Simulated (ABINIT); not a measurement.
**A GW chain in ABINIT: SnS2 (Berndtite-2T)**

How does a plane-wave GW calculation on SnS2 (Berndtite-2T) run from the first input to the gap?

Calculated with ABINIT 10.8.3; PBE and many-body steps on it, plane waves.

The database entry behind the starting cell differs from later determinations by our own check (c about 0.5 % short), so it need not match the best structure at ambient conditions.

### 1. The starting structure

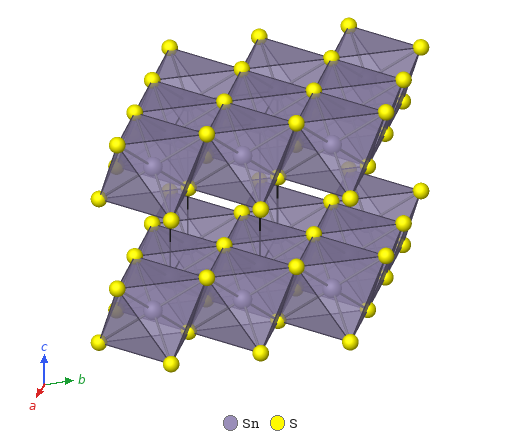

Start, viewed from a free direction; tin purple, sulfur yellow. 2×2×1 cells are drawn. Some periodic images of atoms are drawn too.

The cell and positions come from the Crystallography Open Database and are kept as given unless a step says otherwise.

### 2. Ground state

This step: ABINIT 10.8.3; DFT, PBE, plane waves, norm-conserving pseudopotentials.

The ground-state density comes first.

Contents of run.abi:

```
acell 3*1.0 Angstrom
rprim 
  3.639000000016 -0.000000000004 0.000000000000
  -1.819500000005 3.151466444388 0.000000000000
  0.000000000000 0.000000000000 5.868000000000
ntypat 2
znucl 50 16
natom 3
typat 1 2 2
xred 
  0.000000000000 0.000000000000 0.000000000000
  0.333333333333 0.666666666667 0.250000000000
  0.666666666667 0.333333333333 0.750000000000
pp_dirpath "pseudos"
pseudos "Sn.upf, S.upf"
ecut 38
ngkpt 6 6 4
nshiftk 1
shiftk 0 0 0
kptopt 1
chksymbreak 0
nband 22
occopt 1
tolvrs 1e-10
nstep 60
prtwf 0
indata_prefix "in"
outdata_prefix "out"
tmpdata_prefix "tmp"
```

Command:

```console
$ OMP_NUM_THREADS=1 mpirun -n 8 abinit run.abi > log
```

Numbers of over 12 decimals in the logs are rounded to 6 here.

Log:

```text
.Version 10.8.3 of ABINIT. v10.8.2 released Aug 2026.

 Symmetries : space group P-3 m 1 (#164); Bravais hP (primitive hexag.)
================================================================================
 Values of the parameters that define the memory need of the present run
     intxc =       0    ionmov =       0      iscf =       7    lmnmax =       6
     lnmax =       6     mgfft =      64  mpssoang =       3    mqgrid =    3078
     natom =       3  nloc_mem =       1    nspden =       1   nspinor =       1
    nsppol =       1      nsym =      12    n1xccc =    2501    ntypat =       2
    occopt =       1   xclevel =       2
-    mband =          22        mffmem =           1         mkmem =           3
       mpw =        5137          nfft =      102400          nkpt =          24
================================================================================
  Rough estimation (10% accuracy) of disk space for files :
================================================================================

--------------------------------------------------------------------------------
------------- Echo of variables that govern the present computation ------------
--------------------------------------------------------------------------------
 -outvars: echo values of preprocessed input variables --------
            acell      1.8897261259E+00  1.8897261259E+00  1.8897261259E+00 Bohr

      chksymbreak           0
             ecut      3.80000000E+01 Hartree
-          fftalg         312

              ixc     -101130
              kpt      0.00000000E+00  0.00000000E+00  0.00000000E+00
                       1.66666667E-01  0.00000000E+00  0.00000000E+00
                       3.33333333E-01  0.00000000E+00  0.00000000E+00
                       5.00000000E-01  0.00000000E+00  0.00000000E+00
                       1.66666667E-01  1.66666667E-01  0.00000000E+00
                       3.33333333E-01  1.66666667E-01  0.00000000E+00
                       3.33333333E-01  3.33333333E-01  0.00000000E+00
                       0.00000000E+00  0.00000000E+00  2.50000000E-01
                       1.66666667E-01  0.00000000E+00  2.50000000E-01
   [... 13 further rows ...]
                       3.33333333E-01  1.66666667E-01  5.00000000E-01
                       3.33333333E-01  3.33333333E-01  5.00000000E-01
         kptrlatt        6    0    0      0    6    0      0    0    4
          kptrlen      4.12602802E+01
P           mkmem           3
            natom           3
            nband          22
            ngfft          40      40      64
             nkpt          24
            nstep          60
             nsym          12
           ntypat           2
              occ      2.000000  2.000000  2.000000  2.000000  2.000000  2.000000
                       2.000000  2.000000  2.000000  2.000000  2.000000  2.000000
                       2.000000  2.000000  2.000000  2.000000  2.000000  0.000000
                       0.000000  0.000000  0.000000  0.000000
            prtwf           0
            rprim      3.6390000000E+00 -4.0000000000E-12  0.0000000000E+00
[...]
spgroup         164

           tolvrs      1.00000000E-10

             xred      0.0000000000E+00  0.0000000000E+00  0.0000000000E+00
[...]
znucl       50.00000   16.00000

================================================================================

 chkinp: Checking input parameters for consistency.

================================================================================
== DATASET  1 ==================================================================
-   mpi_nproc: 8, omp_nthreads: 1 (-1 if OMP is not activated)

--- !DatasetInfo
iteration_state: {dtset: 1, }
dimensions: {natom: 3, nkpt: 24, mband: 22, nsppol: 1, nspinor: 1, nspden: 1, mpw: 5137, }
cutoff_energies: {ecut:  38.0, pawecutdg:  -1.0, }
electrons: {nelect:   3.40000000E+01, charge:   0.00000000E+00, occopt:   1.00000000E+00, tsmear:   1.00000000E-02, }

 Real(R)+Recip(G) space primitive vectors, cartesian coordinates (Bohr,Bohr^-1):
 R(1)=  6.8767134  0.0000000  0.0000000  G(1)=  0.1454183  0.0839573  0.0000000
 R(2)= -3.4383567  5.9554085  0.0000000  G(2)=  0.0000000  0.1679146  0.0000000
 R(3)=  0.0000000  0.0000000 11.0889129  G(3)=  0.0000000  0.0000000  0.0901802
 Unit cell volume ucvol=  4.5413131E+02 bohr^3
 Angles (23,13,12)=  9.00000000E+01  9.00000000E+01  1.20000000E+02 degrees

 getcut: wavevector=  0.0000  0.0000  0.0000  ngfft=  40  40  64
         ecut(hartree)=     38.000   => boxcut(ratio)=   2.07986

--- Pseudopotential description ------------------------------------------------
- Sn Generated using ONCVPSP code by D. R. Hamann
- 50.00000  22.00000  171031                  znucl, zion, pspdat
12 -101130 2 -1 1628                          pspcod,pspxc,lmax,lloc,mmax
     nproj     2     2     2
  pspatm : epsatm=   27.31087254
         --- l  ekb(1:nproj) -->
[...]
pspatm: atomic psp has been read  and splines computed

- S Generated using ONCVPSP code by D. R. Hamann
- 16.00000   6.00000  220131                  znucl, zion, pspdat
12 -101130 2 -1 1148                          pspcod,pspxc,lmax,lloc,mmax
     nproj     2     2     2
  pspatm : epsatm=    9.04179067
         --- l  ekb(1:nproj) -->
[...]
--------------------------------------------------------------------------------

_setup2: Arith. and geom. avg. npw (full set) are    5081.979    5081.955

================================================================================

--- !BeginCycle
iteration_state: {dtset: 1, }
solver: {iscf: 7, nstep: 60, nline: 4, wfoptalg: 0, }
tolerances: {tolvrs: 1.00E-10, }

     iter   Etot(hartree)      deltaE(h)  residm     vres2
 ETOT  1  -243.09559311111    -2.431E+02 3.135E-01 3.177E+02
 ETOT  2  -243.60106327769    -5.055E-01 2.625E-02 7.136E+01
 ETOT  3  -243.60848805331    -7.425E-03 1.358E-03 1.043E+00
 ETOT  4  -243.60855141526    -6.336E-05 9.479E-04 7.128E-02
 ETOT  5  -243.60855426352    -2.848E-06 2.441E-03 2.018E-02
 ETOT  6  -243.60855780929    -3.546E-06 7.757E-04 3.293E-03
 ETOT  7  -243.60855805948    -2.502E-07 1.059E-03 6.558E-05
 ETOT  8  -243.60855806143    -1.949E-09 2.027E-04 2.770E-05
 ETOT  9  -243.60855806284    -1.411E-09 2.233E-04 8.675E-08
 ETOT 10  -243.60855806286    -1.796E-11 5.654E-05 2.955E-09
 ETOT 11  -243.60855806287    -9.635E-12 4.035E-05 5.027E-11

 At SCF step   11       vres2   =  5.03E-11 < tolvrs=  1.00E-10 =>converged.

 Cartesian components of stress tensor (hartree/bohr^3)
  sigma(1 1)=  3.00282790E-05  sigma(3 2)=  0.00000000E+00
  sigma(2 2)=  3.00282790E-05  sigma(3 1)=  0.00000000E+00
  sigma(3 3)=  4.78595143E-05  sigma(2 1)=  1.10697327E-15

--- !ResultsGS
iteration_state: {dtset: 1, }
comment   : Summary of ground state results
lattice_vectors:
- [  6.8767134,  -0.0000000,   0.0000000, ]
- [ -3.4383567,   5.9554085,   0.0000000, ]
- [  0.0000000,   0.0000000,  11.0889129, ]
lattice_lengths: [   6.87671,    6.87671,   11.08891, ]
lattice_angles: [ 90.000,  90.000, 120.000, ] # degrees, (23, 13, 12)
lattice_volume:   4.5413131E+02
convergence: {deltae: -9.635E-12, res2:  5.027E-11, residm:  4.035E-05, diffor: null, }
etotal    :  -2.43608558E+02
entropy   :   0.00000000E+00
fermie    :   1.78658555E-01
cartesian_stress_tensor: # hartree/bohr^3
- [  3.00282790E-05,   1.10697327E-15,   0.00000000E+00, ]
- [  1.10697327E-15,   3.00282790E-05,   0.00000000E+00, ]
- [  0.00000000E+00,   0.00000000E+00,   4.78595143E-05, ]
pressure_GPa:  -1.0583E+00
xred      :
- [  0.0000E+00,   0.0000E+00,   0.0000E+00, Sn]
- [  3.3333E-01,   6.6667E-01,   2.5000E-01,  S]
- [  6.6667E-01,   3.3333E-01,   7.5000E-01,  S]
cartesian_forces: # hartree/bohr
- [  2.03937450E-31,   1.53066344E-30,  -2.89120579E-19, ]
- [ -1.63149960E-30,  -7.30008717E-30,   4.88343865E-03, ]
- [  1.42756215E-30,   5.76942373E-30,  -4.88343865E-03, ]
force_length_stats: {min:   2.89120579E-19, max:   4.88343865E-03, mean:   3.25562577E-03, }

 Integrated electronic density in atomic spheres:
 ------------------------------------------------
 Atom  Sphere_radius  Integrated_density
[...]
2        2.00000          3.88071447
    3        2.00000          3.88071447
================================================================================

 ----iterations are completed or convergence reached----

 Mean square residual over all n,k,spin=   19.239E-08; max=  40.351E-06
 reduced coordinates (array xred) for    3 atoms
       0.000000000000      0.000000000000      0.000000000000
       0.333333333333      0.666666666667      0.250000000000
       0.666666666667      0.333333333333      0.750000000000
 rms dE/dt=  2.5528E-02; max dE/dt=  5.4152E-02; dE/dt below (all hartree)
    1       0.000000000000      0.000000000000      0.000000000000
    2       0.000000000000      0.000000000000     -0.054152025881
    3      -0.000000000000     -0.000000000000      0.054152025881

 cartesian coordinates (angstrom) at end:
    1      0.000000     0.000000     0.000000
    2      2e-12     2.100978     1.467000
    3      1.819500     1.050489     4.401000

 cartesian forces (hartree/bohr) at end:
    1      0.000000     0.000000    -0.000000
    2     -0.000000    -0.000000     0.00488344
    3      0.000000     0.000000    -0.00488344
 frms,max,avg= 2.3020751E-03 4.8834387E-03   0.000E+00  0.000E+00  0.000E+00 h/b

 cartesian forces (eV/Angstrom) at end:
    1      0.000000     0.000000    -0.000000
    2     -0.000000    -0.000000     0.251117
    3      0.000000     0.000000    -0.251117
 frms,max,avg= 1.1837746E-01 2.5111651E-01   0.000E+00  0.000E+00  0.000E+00 e/A
 length scales=  1.889726125908  1.889726125908  1.889726125908 bohr
              =  1.000000000000  1.000000000000  1.000000000000 angstroms
 prteigrs : about to open file out_EIG
 Fermi (or HOMO) energy (hartree) =   0.17866   Average Vxc (hartree)=  -0.36254
 Eigenvalues (hartree) for nkpt=  24  k points:
 kpt#   1, nband= 22, wtk=  0.00694, kpt=  0.0000  0.0000  0.0000 (reduced coord)
  -4.56227   -2.93695   -2.93695   -2.93674   -0.59303   -0.59303   -0.59136   -0.59033
  -0.59033   -0.33160   -0.25474   -0.02983    0.15448    0.15448    0.16447    0.16447
   0.17866    0.25094    0.31295    0.37835    0.37835    0.50567
 prteigrs : prtvol=0 or 1, do not print more k-points.

--- !EnergyTerms
iteration_state     : {dtset: 1, }
comment             : Components of total free energy in Hartree
kinetic             :  8.49631879965579E+01
hartree             :  1.00382262261012E+02
xc                  : -3.33464999965451E+01
Ewald energy        : -1.11605022302957E+02
psp_core            :  3.39860163981790E+00
local_psp           : -2.84323258713377E+02
non_local_psp       : -3.07782894738022E+00
total_energy        : -2.43608558062872E+02
total_energy_eV     : -6.62892656627529E+03
band_energy         : -3.27414052658095E+01

 Cartesian components of stress tensor (hartree/bohr^3)
  sigma(1 1)=  3.00282790E-05  sigma(3 2)=  0.00000000E+00
  sigma(2 2)=  3.00282790E-05  sigma(3 1)=  0.00000000E+00
  sigma(3 3)=  4.78595143E-05  sigma(2 1)=  1.10697327E-15

-Cartesian components of stress tensor (GPa)         [Pressure= -1.0583E+00 GPa]
- sigma(1 1)=  8.83462471E-01  sigma(3 2)=  0.00000000E+00
- sigma(2 2)=  8.83462471E-01  sigma(3 1)=  0.00000000E+00
- sigma(3 3)=  1.40807552E+00  sigma(2 1)=  3.25682781E-11

== END DATASET(S) ==============================================================
================================================================================

 -outvars: echo values of variables after computation  --------
           etotal     -2.4360855806E+02
            nband          22
             nkpt          24
          spgroup         164
 [... the other variables as echoed above ...]

 Calculation completed.
```

Run time: 13 s. Hardware: 8 MPI ranks of Arm Neoverse V2, shared host; peak memory 0.66 GiB; 1.7 min of CPU time.

This step gave:

- total energy: -6628.9266 eV
- gap: 1.461 eV
- k of the valence top: 0, 0, 0
- k of the conduction bottom: 0.5, 0, 0.25
- least direct gap: 1.946 eV
- pressure: -1.058 GPa

The gap is indirect, with the least direct gap 0.49 eV higher.

The cutoff was set for levels, not for stress, so the pressure can be off by some GPa.

(Part 1 of 3 ends here.)

[Paths, hosts, dates, memory and timing lines, banners, echoed tables and standing remarks are left out of the program output.]

[Logs are printed without paths, hosts, clocks, repeated set-up lines and the standing remarks that a program may print on its own settings, such as how far it seeks lower states.]

[Runs of the session that timed out or met a known fault of the program may be left out.]

[Hosts, paths, dates, database ids (printed as entryN), source tags and the programs' standing remarks are cut or masked in the printed files.]

[G0W0 gaps are taken among the corrected bands and points alone; a level outside them can change the order at an edge.]

[Where the unnamed code stands beside ABINIT at settings called matched, ABINIT's density can come from a denser mesh and the files from another edition; pairs whose starting gaps differed by over 0.03 eV were left out, so agreement reads better than it is.]
